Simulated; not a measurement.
## CH5GeNOS: molecular dynamics

CH5GeNOS, computed with RKS revPBE-d4/def2-SVP.

The geometry comes from this level: PBE0-D4/def2-TZVP. Figures and captions count atoms from 1; the log counts them from 0 in places.

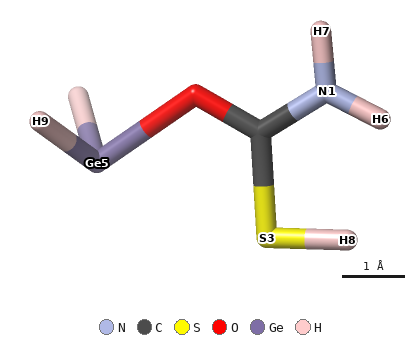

**Figure 1.** The starting structure (stick view, seen at a tilt; atoms are numbered from 1 in the order of the input). Sticks mark near contacts. Bond lengths as drawn: C–N 1.34 Å, C–O 1.24 Å, C–S 1.76 Å, Ge–H 1.58 Å, Ge–O 2.08 Å, H–N 1.00 to 1.01 Å and H–S 1.36 Å.

The input
```yaml
crystal:
  periodic: [false, false, false]
  atoms:
    - {symbol: N, position_ang: [-1.515200, 0.929428, 0.074192]}
    - {symbol: C, position_ang: [-0.455420, 0.139214, -0.112908]}
    - {symbol: S, position_ang: [-0.515513, -1.125793, -1.337016]}
    - {symbol: O, position_ang: [0.558413, 0.303315, 0.575925]}
    - {symbol: Ge, position_ang: [2.151229, -0.976622, 0.211310]}
    - {symbol: H, position_ang: [-2.356671, 0.836515, -0.462758]}
    - {symbol: H, position_ang: [-1.449190, 1.644196, 0.779760]}
    - {symbol: H, position_ang: [-1.787505, -0.797088, -1.692341]}
    - {symbol: H, position_ang: [3.152628, 0.250469, 0.203132]}
    - {symbol: H, position_ang: [2.300428, -1.254833, 1.763605]}
basis:
  gaussian: {orbitals: def2-SVP}
hamiltonian: {xc: {name: revPBE}, dispersion: d4}
md: {timestep: 0.5 fs, n_steps: 20, ensemble: nvt_langevin, temperature: 500, initial_velocities: maxwell_boltzmann, friction: 0.01, seed: 984}
```

Launch command:
```bash
dft run in.yaml --threads 4 --pin off --events-out ev --progress --plain --max-ram 10444MiB
```

Output
```
Functional definition: revPBE
  name "revPBE"
  cite "Zhang & Yang, Phys. Rev. Lett. 80, 890 (1998) doi:10.1103/PhysRevLett.80.890"
  cite "Perdew, Burke & Ernzerhof, Phys. Rev. Lett. 77, 3865 (1996) doi:10.1103/PhysRevLett.77.3865"
  parameter kappa = 1.245
  parameter beta = 0.06672455060314922
  exchange = pbe_x(kappa = kappa, mu = beta*pi^2/3)
  correlation = pbe_c(beta = beta)
1319 factors; their error is unknown
mean field evaluation 1: about -71979.3924 eV, gradient 6.2e1 eV
mean field evaluation 2: about -71895.3954 eV, gradient 1.7e2 eV
mean field evaluation 4: about -71986.4074 eV, gradient 1.8e1 eV
mean field evaluation 8: about -71987.0693 eV, gradient 1.9e-1 eV
mean field evaluation 16: about -71986.9863 eV, gradient 2.1e-3 eV
mean field -71986.98627700 eV, -2645.4729511481 hartree, gradient 9.2e-6 eV, S^2 0.000000; 0 other end points of the search recorded, 0 dependent functions left out
the calculation of the forces begins
reference -71986.98632293 eV, -2645.4729528359 hartree; 37, 37 occupied and 80, 80 virtual orbitals, 1319 factors
md step     0: t =     0.00 fs  T =   450.0 K  F+E_penalty+E_count = -71987.75476963 eV  E_kin = 0.581670 eV  (32 SCF iters)
these checks for a lower state are left out or cut short: starts, cluster_reference, orbital_swaps, neighbouring_geometries, increment
1319 factors; their error is unknown
mean field -71986.97054292 eV, -2645.4723729311 hartree, gradient 7.8e-6 eV, S^2 0.000000; 0 other end points of the search recorded, 0 dependent functions left out
[... from here on the field's lines of each further geometry are left out, up to the last ...]
md step     1: t =     0.50 fs  T =   444.1 K  F+E_penalty+E_count = -71987.73977296 eV  E_kin = 0.574096 eV  (33 SCF iters, 3 dispersion substeps)
md step     2: t =     1.00 fs  T =   402.7 K  F+E_penalty+E_count = -71987.71167656 eV  E_kin = 0.520587 eV  (32 SCF iters, 3 dispersion substeps)
md step     3: t =     1.50 fs  T =   361.3 K  F+E_penalty+E_count = -71987.67752252 eV  E_kin = 0.466963 eV  (32 SCF iters, 3 dispersion substeps)
md step     4: t =     2.00 fs  T =   330.3 K  F+E_penalty+E_count = -71987.64537243 eV  E_kin = 0.426959 eV  (32 SCF iters, 3 dispersion substeps)
md step     5: t =     2.50 fs  T =   298.7 K  F+E_penalty+E_count = -71987.62174941 eV  E_kin = 0.386045 eV  (32 SCF iters, 3 dispersion substeps)
md step     6: t =     3.00 fs  T =   280.0 K  F+E_penalty+E_count = -71987.60845479 eV  E_kin = 0.361964 eV  (32 SCF iters, 3 dispersion substeps)
md step     7: t =     3.50 fs  T =   282.5 K  F+E_penalty+E_count = -71987.60066007 eV  E_kin = 0.365196 eV  (32 SCF iters, 3 dispersion substeps)
md step     8: t =     4.00 fs  T =   300.9 K  F+E_penalty+E_count = -71987.59371379 eV  E_kin = 0.388879 eV  (33 SCF iters, 3 dispersion substeps)
md step     9: t =     4.50 fs  T =   290.6 K  F+E_penalty+E_count = -71987.58672623 eV  E_kin = 0.375615 eV  (33 SCF iters, 3 dispersion substeps)
md step    10: t =     5.00 fs  T =   282.5 K  F+E_penalty+E_count = -71987.57790542 eV  E_kin = 0.365173 eV  (33 SCF iters, 3 dispersion substeps)
md step    11: t =     5.50 fs  T =   263.7 K  F+E_penalty+E_count = -71987.56762382 eV  E_kin = 0.340897 eV  (33 SCF iters, 3 dispersion substeps)
md step    12: t =     6.00 fs  T =   268.4 K  F+E_penalty+E_count = -71987.55764933 eV  E_kin = 0.346919 eV  (34 SCF iters, 3 dispersion substeps)
md step    13: t =     6.50 fs  T =   273.6 K  F+E_penalty+E_count = -71987.54643804 eV  E_kin = 0.353659 eV  (34 SCF iters, 3 dispersion substeps)
md step    14: t =     7.00 fs  T =   268.5 K  F+E_penalty+E_count = -71987.53829351 eV  E_kin = 0.347127 eV  (34 SCF iters, 3 dispersion substeps)
md step    15: t =     7.50 fs  T =   269.8 K  F+E_penalty+E_count = -71987.53763573 eV  E_kin = 0.348731 eV  (33 SCF iters, 3 dispersion substeps)
md step    16: t =     8.00 fs  T =   276.6 K  F+E_penalty+E_count = -71987.54171265 eV  E_kin = 0.357585 eV  (33 SCF iters, 3 dispersion substeps)
md step    17: t =     8.50 fs  T =   290.4 K  F+E_penalty+E_count = -71987.54116696 eV  E_kin = 0.375384 eV  (33 SCF iters, 3 dispersion substeps)
md step    18: t =     9.00 fs  T =   288.3 K  F+E_penalty+E_count = -71987.52699117 eV  E_kin = 0.372717 eV  (34 SCF iters, 3 dispersion substeps)
md step    19: t =     9.50 fs  T =   253.7 K  F+E_penalty+E_count = -71987.49567240 eV  E_kin = 0.327914 eV  (33 SCF iters, 3 dispersion substeps)
the calculation of the forces begins
reference -71986.68220874 eV, -2645.4617768456 hartree; 37, 37 occupied and 80, 80 virtual orbitals, 1319 factors
1319 factors; their error is unknown
mean field evaluation 192: about -71986.7692 eV, gradient 9.7e-1 eV
mean field -71986.68216277 eV, -2645.4617751560 hartree, gradient 1.6e-5 eV, S^2 0.000000; 1 other end points of the search recorded, 0 dependent functions left out
the calculation of the forces begins
reference -71986.68220874 eV, -2645.4617768456 hartree; 37, 37 occupied and 80, 80 virtual orbitals, 1319 factors
md step    20: t =    10.00 fs  T =   210.3 K  F+E_penalty+E_count = -71987.45476217 eV  E_kin = 0.271780 eV  (32 SCF iters, 3 dispersion substeps)
```

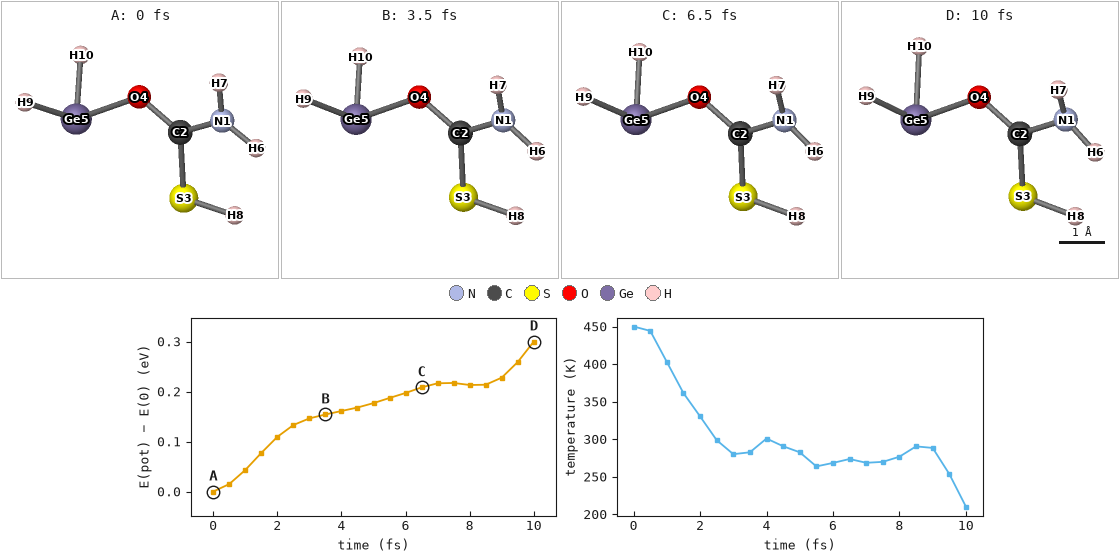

**Figure 2.** Frames of the molecular dynamics (ball-and-stick, seen at a tilt) above the curves, on which the letters mark them. The trajectory kept here has 21 frames over 10 fs. The temperature starts at 450 K, ranges from 210 to 450 K and averages 268 K over the second half. The potential energy ends 0.300 eV above its first value. After an unweighted best fit of the last frame on the first, the root-mean-square displacement is 0.10 Å.

```
Total energy: -71987.45480815 eV, -2645.4901693501 hartree
Atom 0 at    -1.584301     0.914396     0.113000 Å, force    -0.155452    -1.903026    -1.624518 eV/Å
Atom 1 at    -0.461719     0.198475    -0.158966 Å, force    -0.010512     0.010986     1.629044 eV/Å
Atom 2 at    -0.512993    -1.100834    -1.287823 Å, force    -0.163472    -1.149300    -1.311946 eV/Å
Atom 3 at     0.560615     0.326277     0.556627 Å, force     0.043544     0.698662    -0.236967 eV/Å
Atom 4 at     2.158269    -0.996372     0.193671 Å, force     0.375869     0.160618     1.537258 eV/Å
Atom 5 at    -2.347038     0.816823    -0.552540 Å, force    -0.233089     0.304178     0.062625 eV/Å
Atom 6 at    -1.460198     1.757381     0.584561 Å, force     0.169093     2.097352     1.306319 eV/Å
Atom 7 at    -1.812483    -0.843084    -1.678781 Å, force    -0.047532     0.047100    -0.052181 eV/Å
Atom 8 at     3.148509     0.241429     0.334830 Å, force     0.229904     0.266163    -0.482529 eV/Å
Atom 9 at     2.319111    -0.963547     1.890078 Å, force    -0.208353    -0.532732    -0.827104 eV/Å
Dipole moment:    -1.306147     0.500510    -0.450932 e Å
```

Trajectory as extended XYZ (Å, eV, eV/Å), 10 of the 21 frames kept, from step=0 to step=20
```
10
Properties=species:S:1:pos:R:3:forces:R:3 step=0 time_fs=0.0 energy=-71987.75477 temperature=450.0
N    -1.5152    0.9294    0.0742   -0.3097   0.2115   0.0409
C    -0.4554    0.1392   -0.1129   -0.4073  -0.2191  -0.4214
S    -0.5155   -1.1258   -1.3370    0.5490  -0.7081  -0.3801
O     0.5584    0.3033    0.5759    1.0275   0.3172   0.8401
Ge    2.1512   -0.9766    0.2113    0.0941  -0.3715  -0.3060
H    -2.3567    0.8365   -0.4628   -0.6118  -0.0458  -0.3688
H    -1.4492    1.6442    0.7798    0.0204   0.4796   0.4620
H    -1.7875   -0.7971   -1.6923   -0.5987   0.1583  -0.1653
H     3.1526    0.2505    0.2031    0.1929   0.2206   0.0124
H     2.3004   -1.2548    1.7636    0.0437  -0.0427   0.2861
10
Properties=species:S:1:pos:R:3:forces:R:3 step=2 time_fs=1.0 energy=-71987.71168 temperature=402.7
N    -1.5197    0.9249    0.0787   -1.2309  -0.4945  -1.1107
C    -0.4601    0.1470   -0.1198    0.1297  -0.4146  -0.1297
S    -0.5152   -1.1227   -1.3302    0.3737  -0.7509  -0.5407
O     0.5584    0.3046    0.5737    0.7614   0.3453   0.6214
Ge    2.1525   -0.9793    0.2100    0.2324   0.0612  -0.7964
H    -2.3656    0.8291   -0.4838    0.0570   0.0937   0.1068
H    -1.4410    1.6462    0.7464    0.0480   1.2705   1.1674
H    -1.7939   -0.8004   -1.6942   -0.4434   0.1164  -0.1300
H     3.1701    0.2658    0.2232   -0.0017  -0.0162  -0.0689
H     2.2981   -1.2123    1.7296    0.0737  -0.2107   0.8808
10
Properties=species:S:1:pos:R:3:forces:R:3 step=4 time_fs=2.0 energy=-71987.64537 temperature=330.3
N    -1.5242    0.9203    0.0825   -1.9908  -0.6054  -1.6159
C    -0.4635    0.1548   -0.1261    0.5450  -0.5810   0.1247
S    -0.5143   -1.1196   -1.3234    0.1323  -0.7764  -0.7134
O     0.5581    0.3064    0.5716    0.5837   0.3813   0.4542
Ge    2.1538   -0.9818    0.2089    0.3322   0.4052  -1.1953
H    -2.3752    0.8194   -0.5044    0.6411   0.2278   0.5528
H    -1.4338    1.6605    0.7231    0.0311   1.4366   1.2445
H    -1.8036   -0.8015   -1.6928   -0.2239   0.0527  -0.0837
H     3.1824    0.2816    0.2420   -0.1477  -0.2041  -0.1505
H     2.2980   -1.1741    1.7053    0.0970  -0.3366   1.3827
10
Properties=species:S:1:pos:R:3:forces:R:3 step=7 time_fs=3.5 energy=-71987.60066 temperature=282.5
N    -1.5319    0.9131    0.0869   -2.2271   0.5186  -0.9182
C    -0.4660    0.1650   -0.1342    0.9240  -0.6964   0.4738
S    -0.5129   -1.1151   -1.3137   -0.1854  -0.8386  -0.9601
O     0.5578    0.3091    0.5692    0.4323   0.4433   0.2633
Ge    2.1554   -0.9853    0.2073    0.4519   0.6986  -1.3090
H    -2.3745    0.8067   -0.5260    0.8362   0.3470   0.7755
H    -1.4262    1.7056    0.7066   -0.1195   0.3583   0.3076
H    -1.8173   -0.8043   -1.6904    0.0704  -0.0258  -0.0198
H     3.1944    0.2987    0.2671   -0.2789  -0.3798  -0.2547
H     2.2935   -1.1226    1.6974    0.0960  -0.4252   1.6416
10
Properties=species:S:1:pos:R:3:forces:R:3 step=9 time_fs=4.5 energy=-71987.58673 temperature=290.6
N    -1.5395    0.9086    0.0893   -1.7572   1.4893  -0.0521
C    -0.4666    0.1710   -0.1392    1.0072  -0.6787   0.6984
S    -0.5119   -1.1120   -1.3081   -0.3442  -0.8911  -1.1023
O     0.5575    0.3109    0.5678    0.3507   0.4923   0.1521
Ge    2.1566   -0.9874    0.2057    0.5520   0.7937  -0.9824
H    -2.3634    0.8026   -0.5343    0.5250   0.3726   0.6082
H    -1.4193    1.7425    0.7003   -0.2725  -0.6256  -0.4243
H    -1.8242   -0.8080   -1.6891    0.2160  -0.0600   0.0120
H     3.2014    0.3068    0.2826   -0.3389  -0.4560  -0.3157
H     2.2922   -1.0906    1.7121    0.0619  -0.4364   1.4060
10
Properties=species:S:1:pos:R:3:forces:R:3 step=11 time_fs=5.5 energy=-71987.56762 temperature=263.7
N    -1.5474    0.9061    0.0917   -0.9327   2.0934   0.7251
C    -0.4668    0.1765   -0.1444    0.9954  -0.5880   0.9419
S    -0.5104   -1.1093   -1.3027   -0.5233  -0.9438  -1.2513
O     0.5574    0.3125    0.5660    0.2795   0.5414   0.0546
Ge    2.1576   -0.9894    0.2038    0.6243   0.8057  -0.4300
H    -2.3462    0.8007   -0.5356   -0.0919   0.3581   0.1906
H    -1.4148    1.7725    0.6927   -0.3874  -1.2754  -0.8477
H    -1.8320   -0.8138   -1.6893    0.3809  -0.0904   0.0557
H     3.2043    0.3071    0.2941   -0.3513  -0.4651  -0.3685
H     2.2967   -1.0613    1.7401    0.0066  -0.4359   0.9295
10
Properties=species:S:1:pos:R:3:forces:R:3 step=13 time_fs=6.5 energy=-71987.54644 temperature=273.6
N    -1.5565    0.9055    0.0941    0.1280   2.1828   1.3084
C    -0.4671    0.1813   -0.1498    0.9297  -0.4365   1.2237
S    -0.5093   -1.1066   -1.2978   -0.6194  -1.0131  -1.3741
O     0.5577    0.3145    0.5643    0.1436   0.5787  -0.0784
Ge    2.1579   -0.9914    0.2017    0.6543   0.7585   0.1601
H    -2.3292    0.8003   -0.5313   -0.8992   0.3051  -0.4153
H    -1.4133    1.7886    0.6769   -0.4435  -1.4281  -0.9022
H    -1.8354   -0.8207   -1.6916    0.4657  -0.0947   0.0853
H     3.1985    0.3013    0.3059   -0.3041  -0.4050  -0.4172
H     2.3029   -1.0341    1.7743   -0.0552  -0.4478   0.4098
10
Properties=species:S:1:pos:R:3:forces:R:3 step=16 time_fs=8.0 energy=-71987.54171 temperature=276.6
N    -1.5689    0.9090    0.1003    0.8473   1.1755   0.9770
C    -0.4664    0.1883   -0.1555    0.6738  -0.1929   1.5351
S    -0.5095   -1.1032   -1.2921   -0.5618  -1.1031  -1.4394
O     0.5591    0.3194    0.5608    0.0064   0.6206  -0.2223
Ge    2.1579   -0.9938    0.1981    0.6161   0.5976   0.9449
H    -2.3195    0.8023   -0.5338   -1.3581   0.2724  -0.7862
H    -1.4240    1.7856    0.6399   -0.3263  -0.6165  -0.3239
H    -1.8305   -0.8316   -1.6900    0.3820  -0.0582   0.0685
H     3.1804    0.2818    0.3261   -0.1416  -0.2037  -0.4755
H     2.3083   -0.9958    1.8300   -0.1377  -0.4917  -0.2782
10
Properties=species:S:1:pos:R:3:forces:R:3 step=18 time_fs=9.0 energy=-71987.52699 temperature=288.3
N    -1.5767    0.9119    0.1066    0.4592  -0.3321  -0.2473
C    -0.4646    0.1937   -0.1576    0.3715  -0.0882   1.6137
S    -0.5109   -1.1016   -1.2895   -0.3845  -1.1321  -1.3941
O     0.5597    0.3231    0.5586    0.0097   0.6596  -0.2447
Ge    2.1580   -0.9951    0.1958    0.5272   0.4143   1.3159
H    -2.3282    0.8087   -0.5432   -0.9235   0.2910  -0.4615
H    -1.4416    1.7691    0.6104   -0.0834   0.7150   0.5082
H    -1.8212   -0.8366   -1.6853    0.1844  -0.0109   0.0124
H     3.1663    0.2627    0.3327    0.0177  -0.0004  -0.4877
H     2.3130   -0.9763    1.8644   -0.1782  -0.5163  -0.6149
10
Properties=species:S:1:pos:R:3:forces:R:3 step=20 time_fs=10.0 energy=-71987.45476 temperature=210.3
N    -1.5843    0.9144    0.1130   -0.1555  -1.9030  -1.6245
C    -0.4617    0.1985   -0.1590   -0.0105   0.0110   1.6290
S    -0.5130   -1.1008   -1.2878   -0.1635  -1.1493  -1.3119
O     0.5606    0.3263    0.5566    0.0435   0.6987  -0.2370
Ge    2.1583   -0.9964    0.1937    0.3759   0.1606   1.5373
H    -2.3470    0.8168   -0.5525   -0.2331   0.3042   0.0626
H    -1.4602    1.7574    0.5846    0.1691   2.0974   1.3063
H    -1.8125   -0.8431   -1.6788   -0.0475   0.0471  -0.0522
H     3.1485    0.2414    0.3348    0.2299   0.2662  -0.4825
H     2.3191   -0.9635    1.8901   -0.2084  -0.5327  -0.8271
```

Summary

```csv
quantity,value
outcome,finished
mean temperature over the second half,268 K
trajectory,"20 steps, 10 fs"
ensemble,nvt_langevin
temperature in the input,500 K
time step,0.5 fs
potential energy (last step),−71987.4548 eV
mean-field energy (last step),−71986.6822 eV
dispersion energy (last step),−0.7726 eV
SCF solution under orbital rotations (last step),stable
largest force (length of the vector) (last step),2.507 eV/Å
dipole moment (last step),7.06 D
hardware,"4 threads of Arm Neoverse V2, 23 GiB of memory available, shared host"
wall time,24 s (CPU time 88 s)
peak memory,0.17 GiB
```

Remarks

So short a trajectory is not equilibrated. The logged temperature at the start can lie below the typed one, since it is counted over all degrees of freedom. The temperature stays far from the 500 K of the thermostat over the second half: the run isn't equilibrated.
